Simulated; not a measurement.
## Single-point calculation of Co₃Ir

Co₃Ir (4 atoms in the cell), computed with DFT, r2SCAN, dispersion d3bjatm, plane waves, PAW, spin-polarised.

The structure derives from a Materials Project entry. Figures and captions count atoms from 1; the log counts them from 0 in places.

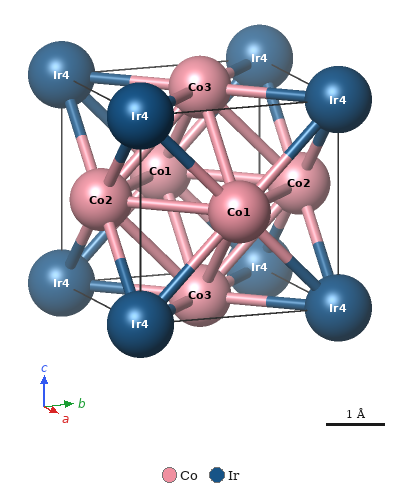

The structure as given in the input (ball-and-stick view of the cell of the calculation, seen slightly off an axis; atoms are numbered from 1 in the order of the input).

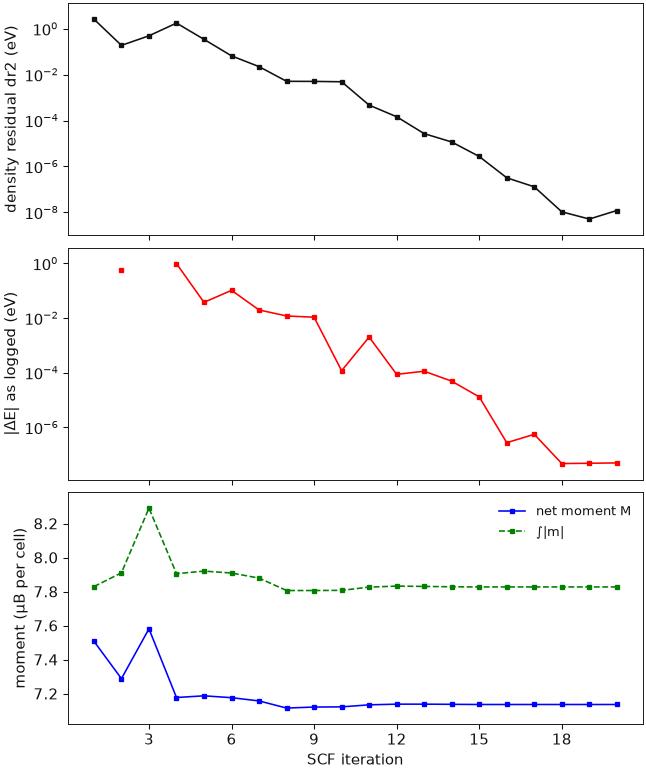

Convergence of the self-consistent field: density residual dr2, size of the energy change and magnetic moment against the SCF iteration. The residual falls unevenly and jumps up by a factor of two or more 3 times on the way down. The net moment goes from 7.5 to 7.1 μB per cell.

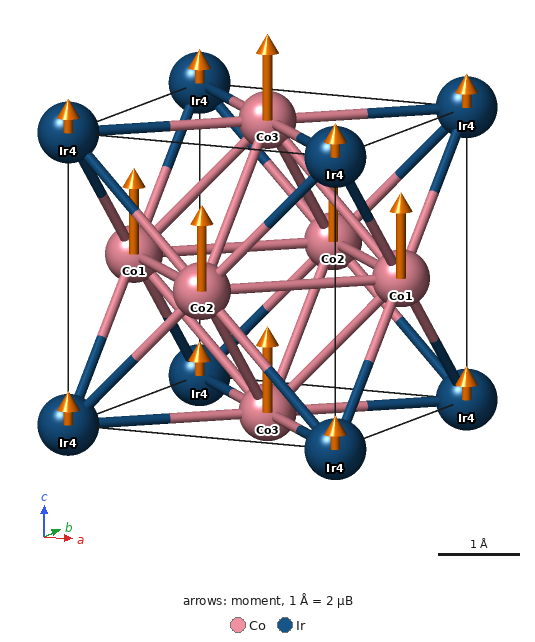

Magnetic moments of the sites as orange arrows (ball-and-stick view of the cell of the calculation, seen at an oblique angle; atoms are numbered from 1 in the order of the input); small moments hardly show. The run is collinear, so the axis drawn is arbitrary. Site moments: all 3 Co atoms (2.19 μB); Ir4 (0.86 μB). They are counted near the atoms and needn't add up to the moment of the cell.

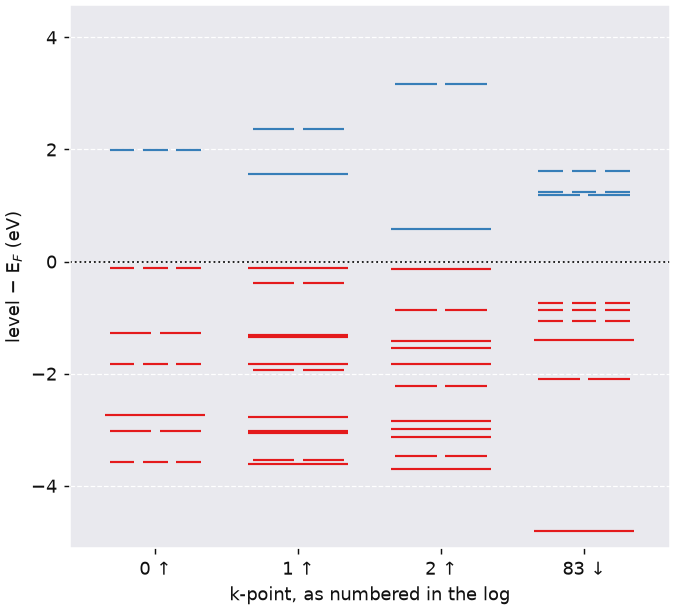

Kohn–Sham levels near the Fermi level (dotted) at the few k-points that the log prints; levels within 0.02 eV of each other stand side by side. The system is metallic on the full mesh.

These pictures come from the run below.

## The input
```yaml
crystal:
  lattice:
    - [3.7103872335, 0.0, 0.0]
    - [0.0, 3.7103872335, 0.0]
    - [0.0, 0.0, 3.7103872335]
  atoms:
    - { symbol: Co, position: [0.0, 0.5, 0.5], spin: 2.35 }
    - { symbol: Co, position: [0.5, 0.0, 0.5], spin: 2.35 }
    - { symbol: Co, position: [0.5, 0.5, 0.0], spin: 2.35 }
    - { symbol: Ir, position: [0.0, 0.0, 0.0], spin: 0.92 }
basis:
  ecutwfc: 500
  xc_grid: 1
kpoints:
  mp_grid: { grid: [12, 12, 12] }
hamiltonian:
  xc: r2scan
  dispersion: d3bjatm
scf:
  occupations: { method: gaussian, width: 0.1 }
output:
  forces: true
  eigenvalues: true
  stress: true
magnetization:
  spin_polarized: true
```

Launch command:
```bash
dft run input.yaml --threads 1 --pin off --max-ram 2560MiB --backend cpu --events-out ev --progress --plain --runs-dir out
```

## What the program printed
```
Engine: dft, aarch64-unknown-linux-gnu
Pseudopotentials: kind: paw
Pseudopotential: Co, paw, valence charge 17, recommended cutoff 500 eV (meta_gga), Co.paw
Pseudopotential: Ir, paw, valence charge 17, recommended cutoff 500 eV (meta_gga), Ir.paw
Functional definition: r2SCAN
  parameter k0 = 0.174
  parameter k1 = 0.065
  parameter a1 = 4.9479
  exchange = r2scan_x(k0 = k0, k1 = k1, a1 = a1)
  correlation = r2scan_c
Crystal: 4 atoms, lattice volume = 51.081 Å³
Basis set: ecut = 500 eV, 1309 PW (Γ)
Bands: 46, of which v1, the nominal top of the filled ones, is band 34 counted from 1 (33 counted from 0)
Symmetry: 48 space group operations
Space group: Pm-3m (ITA 221), of the structure as read, at distance tolerance 3.7e-5 Å
Magnetic group: BNS 221.92 (UNI 1594), of the structure as read, at distance tolerance 3.7e-5 Å
k-points: 84 of 1728
Non-local potential: Co, projectors of the file, l = 0: 3, l = 1: 2, l = 2: 3, l = 3: 1
Non-local potential: Ir, projectors of the file, l = 0: 3, l = 1: 2, l = 2: 2, l = 3: 1
PAW form: soft (Blöchl's): semilocal exchange-correlation on the pseudo side does not see the compensation charge
PAW frozen core: Co, regenerated for the run's functional (the file was generated under x = pbe(κ = 0.804, μ = 0.2195149727645171), c = pbe(β = 0.06672455060314922))
PAW frozen core: Ir, regenerated for the run's functional (the file was generated under x = pbe(κ = 0.804, μ = 0.2195149727645171), c = pbe(β = 0.06672455060314922))
PAW one-centre angular grid: Co, 590 points (default); XC on 160 Gauss nodes
PAW one-centre angular grid: Ir, 590 points (default); XC on 160 Gauss nodes
Initial density: superposition of atomic densities (chi_scale 0.1, normalization cell)
Starting moments: Σ|m| = 7.97 μB on 4 of 4 sites
Initial wavefunctions: pseudopotential atomic-orbital guess
Functional: x = r2scan, c = r2scan; τ floored in thin density (d = 2e-4 eV/Å³)
iter 1 solved again at ethr=2.95e-3 eV; its pass at ethr=3.10e-3 eV (dr2=2.00e0 eV) is discarded
SCF iter   1: F=—  HF=-27342.695955 eV  |F-HF|=—  |Δ(HF+E_count)|=         —  Δρ=8.45e-2 (↑1.36e-2 ↓8.45e-2)  dr2=2.62e0  dr2_τ=3.36e-2  dr2_m=7.74e-1  M=7.509 μB ∫|m|=7.830 μB  β_m=1.00  ethr=2.95e-3  ⟨swp⟩=2.2  Hψ=39480  notcnv=0
Mixer restart at iter 1: flushing history
preconditioner: auto → Kerker (q_TF=auto, 2.862 Å⁻¹)  [metal: Δε(μ)=0.007 eV  Ē_g=9.390 eV  σ=0.100 eV  W_gap=0.04  n_scr=18 (ndim 8)  ℏωp=31.2 eV  f_vac=0.000  D(μ)=3.94/eV (n_scr^D=32)]
spin=Collinear: Kerker preconditioning applied to the charge; magnetization (m = ρ↑ − ρ↓) channel mixes plain (no charge-response kernel on spin).
SCF iter   2: F=—  HF=-27342.109128 eV  |F-HF|=—  |Δ(HF+E_count)|=   5.87e-1  Δρ=1.37e-2 (↑9.98e-3 ↓1.37e-2)  dr2=1.89e-1  dr2_τ=1.74e-2  dr2_m=8.89e-3  M=7.289 μB ∫|m|=7.911 μB  β_m=1.00  ethr=2.95e-3  ⟨swp⟩=3.0  Hψ=13756  notcnv=0  defer=10  κ⁻¹=1.0e0(r=1)
SCF iter   3: F=—  HF=-27342.796941 eV  |F-HF|=—  |Δ(HF+E_count)|=         —  Δρ=3.49e-2 (↑9.78e-3 ↓3.49e-2)  dr2=4.93e-1  dr2_τ=3.78e-3  dr2_m=1.17e-1  M=7.582 μB ∫|m|=8.291 μB  β_m=1.00  ethr=2.78e-4  ⟨swp⟩=2.3  Hψ=11516  notcnv=0  defer=764
Mixer restart at iter 3: flushing history
SCF iter   4: F=—  HF=-27343.780816 eV  |F-HF|=—  |Δ(HF+E_count)|=   9.84e-1  Δρ=5.91e-2 (↑2.29e-2 ↓5.91e-2)  dr2=1.77e0  dr2_τ=9.31e-3  dr2_m=1.89e-1  M=7.178 μB ∫|m|=7.906 μB  β_m=1.00  ethr=7.35e-5  ⟨swp⟩=2.2  Hψ=14769  notcnv=0  defer=766
SCF iter   5: F=—  HF=-27343.742991 eV  |F-HF|=—  |Δ(HF+E_count)|=   3.78e-2  Δρ=1.82e-2 (↑1.41e-2 ↓1.82e-2)  dr2=3.46e-1  dr2_τ=1.80e-2  dr2_m=2.91e-3  M=7.188 μB ∫|m|=7.921 μB  β_m=1.00  ethr=7.35e-5  ⟨swp⟩=2.6  Hψ=16345  notcnv=0  defer=755  κ⁻¹=1.0e0(r=1)
SCF iter   6: F=—  HF=-27343.847029 eV  |F-HF|=—  |Δ(HF+E_count)|=   1.04e-1  Δρ=6.85e-3 (↑5.56e-3 ↓6.85e-3)  dr2=6.60e-2  dr2_τ=3.78e-4  dr2_m=3.20e-4  M=7.177 μB ∫|m|=7.910 μB  β_m=1.00  ethr=7.35e-5  ⟨swp⟩=2.0  Hψ=14726  notcnv=0  defer=755  κ⁻¹=4.7e-2(r=2)
SCF iter   7: F=—  HF=-27343.866944 eV  |F-HF|=—  |Δ(HF+E_count)|=   1.99e-2  Δρ=4.06e-3 (↑3.34e-3 ↓4.06e-3)  dr2=2.24e-2  dr2_τ=3.28e-4  dr2_m=1.97e-4  M=7.158 μB ∫|m|=7.880 μB  β_m=1.00  ethr=7.35e-5  ⟨swp⟩=2.1  Hψ=10126  notcnv=0  defer=754  κ⁻¹=1.7e-3(r=3)
SCF iter   8: F=—  HF=-27343.854921 eV  |F-HF|=—  |Δ(HF+E_count)|=   1.20e-2  Δρ=3.24e-3 (↑2.46e-3 ↓3.24e-3)  dr2=5.14e-3  dr2_τ=1.68e-4  dr2_m=1.32e-4  M=7.116 μB ∫|m|=7.807 μB  β_m=1.00  ethr=3.30e-5  ⟨swp⟩=2.0  Hψ=13204  notcnv=0  defer=754  κ⁻¹=2.1e-4(r=4)
SCF iter   9: F=—  HF=-27343.865715 eV  |F-HF|=—  |Δ(HF+E_count)|=   1.08e-2  Δρ=2.55e-3 (↑1.42e-3 ↓2.55e-3)  dr2=5.09e-3  dr2_τ=2.00e-5  dr2_m=1.86e-4  M=7.122 μB ∫|m|=7.807 μB  β_m=1.00  ethr=7.56e-6  ⟨swp⟩=2.0  Hψ=14620  notcnv=0  defer=754  κ⁻¹=4.4e-5(r=5)
SCF iter  10: F=—  HF=-27343.865834 eV  |F-HF|=—  |Δ(HF+E_count)|=   1.19e-4  Δρ=2.50e-3 (↑1.40e-3 ↓2.50e-3)  dr2=4.91e-3  dr2_τ=1.92e-5  dr2_m=1.74e-4  M=7.123 μB ∫|m|=7.808 μB  β_m=1.00  ethr=7.49e-6  ⟨swp⟩=1.0  Hψ=7728  notcnv=0  defer=754  κ⁻¹=3.9e-8(r=6)
SCF iter  11: F=—  HF=-27343.867865 eV  |F-HF|=—  |Δ(HF+E_count)|=   2.03e-3  Δρ=6.37e-4 (↑4.95e-4 ↓6.37e-4)  dr2=4.71e-4  dr2_τ=5.30e-6  dr2_m=6.08e-6  M=7.135 μB ∫|m|=7.827 μB  β_m=1.00  ethr=7.21e-6  ⟨swp⟩=2.1  Hψ=10404  notcnv=0  defer=754  κ⁻¹=2.2e-8(r=7)
SCF iter  12: F=—  HF=-27343.867777 eV  |F-HF|=—  |Δ(HF+E_count)|=   8.76e-5  Δρ=4.80e-4 (↑2.46e-4 ↓4.80e-4)  dr2=1.47e-4  dr2_τ=2.33e-6  dr2_m=9.81e-6  M=7.139 μB ∫|m|=7.833 μB  β_m=1.00  ethr=6.93e-7  ⟨swp⟩=2.0  Hψ=13588  notcnv=0  defer=754  κ⁻¹=2.1e-8(r=8)
SCF iter  13: F=—  HF=-27343.867891 eV  |F-HF|=—  |Δ(HF+E_count)|=   1.14e-4  Δρ=2.02e-4 (↑1.25e-4 ↓2.02e-4)  dr2=2.70e-5  dr2_τ=2.47e-7  dr2_m=1.11e-6  M=7.139 μB ∫|m|=7.831 μB  β_m=1.00  ethr=2.16e-7  ⟨swp⟩=2.2  Hψ=10437  notcnv=0  defer=752  κ⁻¹=1.4e-7(r=8)
SCF iter  14: F=—  HF=-27343.867941 eV  |F-HF|=—  |Δ(HF+E_count)|=   4.93e-5  Δρ=1.42e-4 (↑6.39e-5 ↓1.42e-4)  dr2=1.17e-5  dr2_τ=1.23e-7  dr2_m=9.94e-7  M=7.138 μB ∫|m|=7.829 μB  β_m=1.00  ethr=3.98e-8  ⟨swp⟩=2.5  Hψ=12507  notcnv=0  defer=752  κ⁻¹=6.5e-7(r=8)
SCF iter  15: F=—  HF=-27343.867954 eV  |F-HF|=—  |Δ(HF+E_count)|=   1.31e-5  Δρ=5.65e-5 (↑4.18e-5 ↓5.65e-5)  dr2=2.73e-6  dr2_τ=5.54e-8  dr2_m=6.97e-8  M=7.137 μB ∫|m|=7.828 μB  β_m=1.00  ethr=1.72e-8  ⟨swp⟩=2.0  Hψ=13296  notcnv=0  defer=752  κ⁻¹=7.4e-7(r=8)
SCF iter  16: F=—  HF=-27343.867954 eV  |F-HF|=—  |Δ(HF+E_count)|=   2.76e-7  Δρ=2.43e-5 (↑2.07e-5 ↓2.43e-5)  dr2=3.22e-7  dr2_τ=9.84e-9  dr2_m=4.01e-8  M=7.137 μB ∫|m|=7.828 μB  β_m=1.00  ethr=4.02e-9  ⟨swp⟩=2.0  Hψ=12085  notcnv=0  defer=752  κ⁻¹=7.4e-6(r=8)
SCF iter  17: F=—  HF=-27343.867955 eV  |F-HF|=—  |Δ(HF+E_count)|=   5.60e-7  Δρ=1.37e-5 (↑6.39e-6 ↓1.37e-5)  dr2=1.30e-7  dr2_τ=3.55e-9  dr2_m=2.32e-8  M=7.137 μB ∫|m|=7.828 μB  β_m=1.00  ethr=4.73e-10  ⟨swp⟩=2.0  Hψ=12285  notcnv=0  defer=752  κ⁻¹=8.7e-6(r=8)
SCF iter  18: F=—  HF=-27343.867955 eV  |F-HF|=—  |Δ(HF+E_count)|=   4.76e-8  Δρ=4.38e-6 (↑3.71e-6 ↓4.38e-6)  dr2=1.06e-8  dr2_τ=8.95e-10  dr2_m=2.26e-9  M=7.137 μB ∫|m|=7.828 μB  β_m=1.00  ethr=1.91e-10  ⟨swp⟩=2.1  Hψ=10924  notcnv=0  defer=752  κ⁻¹=1.2e-6(r=8)
SCF iter  19: F=—  HF=-27343.867955 eV  |F-HF|=—  |Δ(HF+E_count)|=   4.88e-8  Δρ=3.71e-6 (↑1.95e-6 ↓3.71e-6)  dr2=5.14e-9  dr2_τ=1.49e-10  dr2_m=1.15e-9  M=7.137 μB ∫|m|=7.828 μB  β_m=1.00  ethr=1.57e-11  ⟨swp⟩=2.0  Hψ=13421  notcnv=0  defer=752  κ⁻¹=4.6e-7(r=8)
SCF iter  20: F=-27343.867955 eV  HF=-27343.867955 eV  |F-HF|=1.50e-8  |Δ(HF+E_count)|=   5.02e-8  Δρ=3.97e-6 (↑1.70e-6 ↓3.97e-6)  dr2=1.21e-8  dr2_τ=9.53e-11  dr2_m=8.39e-10  M=7.137 μB ∫|m|=7.828 μB  ethr=7.55e-12  ⟨swp⟩=6.6  Hψ=30999  notcnv=0
SCF 1 converged in 20 iterations: F = -27343.867955 eV  dr2 = 1.21e-8
  greatest PAW one-centre occupation: 1.005 electrons in one spin orbital (limit 2), on the Co atom at site 2 (counted from 0), in its partial waves of l = 1
this state was not tested for a lower state beside it, because the mixer in use, unlike msr1, does not test its closes by its own steps (another_mixer; see scf.mixing.algorithm and scf.lower_state_search)
SCF converged after 20 iterations
Magnetization: 7.1368 μB (37.5684 up, 30.4316 down)
Absolute magnetization: 7.8292 μB (∫|ρ↑−ρ↓|, with the PAW one-centre terms)
Spin contamination: 0.1942 ħ² per cell (⟨S²⟩ above its minimum at these occupations)
Per-site moments (μB) at R_I (Å): [(2.1865210197700757, 1.0822514891247856), (2.1865210197700744, 1.0822514891247856), (2.1865210197700753, 1.0822514891247856), (0.8619985935501564, 1.0822514891247856)]
Free energy (F): -27343.867955 eV
Harris-Foulkes:  -27343.867955 eV  (|F-HF|=1.50e-8)
Internal energy: -27343.854256 eV  (E = F + TS)
E sigma→0 (E₀):  -27343.861105 eV
Entropy (-TS):   -0.013698 eV (-3.425 meV/atom)
Fermi energy:    18.752877 eV
--- Per-component energies (eV) ---
  E_band       = -1021.284735
  E_kinetic    = 1971.803410
  E_local      = -10133.792396  (includes V_loc(G=0)·N_el)
  E_nonlocal   = 1446.750385
  E_hartree    = 4202.829346
  E_xc         = -724.147121
  E_vxc        = -1017.085311  (∫ρ·V_xc dr)
  E_paw        = -13820.867271  (= ΣΔE_a)
  E_vpaw       = -1759.137984  (= ΣTr[D̂ρ^β])
  E_aug_tail   = 0.000071  (compensation charges beyond the density's cutoff)
  E_vtau       = 64.508174  (kinetic-family band-sum trace: ∫τ·v_τ [+ j·A + Jᵃ·Aᵃ] dr)
  E_ewald      = -10284.582744
  E_disp       = -0.645425  (pairwise vdW)
  E_core_change = -1.202512  (= ΣΔE_core)
  E_smearing   = -0.013698  (= −TS)
  E_closure    = -0.000000  (closes the sum)
  Σ components = -27343.867955   (vs F -27343.867955, Δ=0.00e0)
--- Forces (eV/Å), atoms counted from 1 ---
  atom   1  Co     0.00000000     0.00000000     0.00000000
  atom   2  Co     0.00000000    -0.00000000     0.00000000
  atom   3  Co     0.00000000    -0.00000000     0.00000000
  atom   4  Ir    -0.00000000    -0.00000000     0.00000000
  max |Σ_I F_I| component: 6.17e-28 eV/Å
--- Stress (GPa, compression-positive) ---
      -12.979516       0.000000      -0.000000
        0.000000     -12.979516       0.000000
        0.000000       0.000000     -12.979516
  P = ⅓ Tr σ = -12.9795 GPa (-129.795 kbar)
--- Band table (eV; the first three rows and the last of 168) ---
  k-point 0 ↑: bands = ["-82.0741", "-82.0495", "-82.0495", "-75.5203", "-43.9394", "-43.9394", "-43.9394", "-43.9055", "-43.9055", "-43.9055", "-43.7084", "-43.7084", "-43.7084", "-31.8764", "-31.8764", "-31.8764", "9.1106", "12.1174", "12.1174", "12.9569", "13.1795", "13.1795", "13.1795", "15.1820", "15.1820", "15.1820", "15.7270", "15.7270", "16.0135", "16.9180", "16.9180", "16.9180", "17.4746", "17.4746", "18.6376", "18.6376", "18.6376", "20.7461", "20.7461", "20.7461", "26.3933", "28.8903", "28.8903", "30.8908", "30.8908", "30.8908"]
  k-point 1 ↑: bands = ["-82.0738", "-82.0499", "-82.0495", "-75.5203", "-43.9386", "-43.9386", "-43.9384", "-43.9058", "-43.9058", "-43.9056", "-43.7094", "-43.7088", "-43.7088", "-31.8774", "-31.8765", "-31.8765", "9.2035", "12.1644", "12.1677", "12.9891", "13.2091", "13.2189", "13.2189", "15.1480", "15.2086", "15.2086", "15.6987", "15.7365", "15.9887", "16.8210", "16.8210", "16.9181", "17.4108", "17.4358", "18.3740", "18.3740", "18.6323", "20.3085", "21.1148", "21.1148", "26.6529", "28.7779", "29.1867", "30.8678", "30.8998", "30.8998"]
  k-point 2 ↑: bands = ["-82.0727", "-82.0509", "-82.0495", "-75.5203", "-43.9363", "-43.9363", "-43.9357", "-43.9067", "-43.9067", "-43.9058", "-43.7124", "-43.7101", "-43.7101", "-31.8803", "-31.8767", "-31.8767", "9.4773", "12.2995", "12.3046", "13.0831", "13.2958", "13.3369", "13.3369", "15.0493", "15.2877", "15.2877", "15.6172", "15.7631", "15.9138", "16.5376", "16.5376", "16.9183", "17.2076", "17.3287", "17.8804", "17.8804", "18.6183", "19.3341", "21.9262", "21.9262", "27.0389", "28.4870", "30.0727", "30.6867", "30.6867", "30.8161"]
  k-point 83 ↓: bands = ["-78.5645", "-78.5645", "-78.5645", "-74.9066", "-40.5314", "-40.4796", "-40.4796", "-40.4796", "-40.3564", "-40.3564", "-40.3564", "-40.3519", "-40.3519", "-31.0833", "-31.0833", "-31.0833", "13.1959", "13.1959", "13.1959", "13.9426", "16.6517", "16.6517", "17.3578", "17.6889", "17.6889", "17.6889", "17.8857", "17.8857", "17.8857", "18.0202", "18.0202", "18.0202", "19.9391", "19.9391", "19.9932", "19.9932", "19.9932", "20.3776", "20.3776", "20.3776", "24.3400", "26.3379", "26.3379", "26.3379", "37.1853", "37.1853"]
```

## Results in brief

- outcome: converged
- space group (tolerance 0.01 Å): Pm-3m (221)
- electrons treated: 68
- free energy: −27343.8680 eV
- Fermi energy: 18.753 eV
- gap on the k-point mesh: none (metallic)
- net moment of the cell: 7.14 μB
- integrated absolute moment: 7.83 μB
- pressure: −12.98 GPa
- largest force (length of the vector): under 0.001 eV/Å
- hardware: 1 thread of Arm Neoverse V1, 24 GiB of memory available, shared host
- wall time: 2.1 min
- peak memory: 0.67 GiB

Settings chosen away from the usual ones: basis.xc_grid set to 1; hamiltonian.dispersion set to d3bjatm. Warnings of the run: the state was not tested for a lower one. Spin–orbit coupling is left out, which matters for Ir. The cell is under a tension of 13.0 GPa at this level, so it is not at its equilibrium volume.
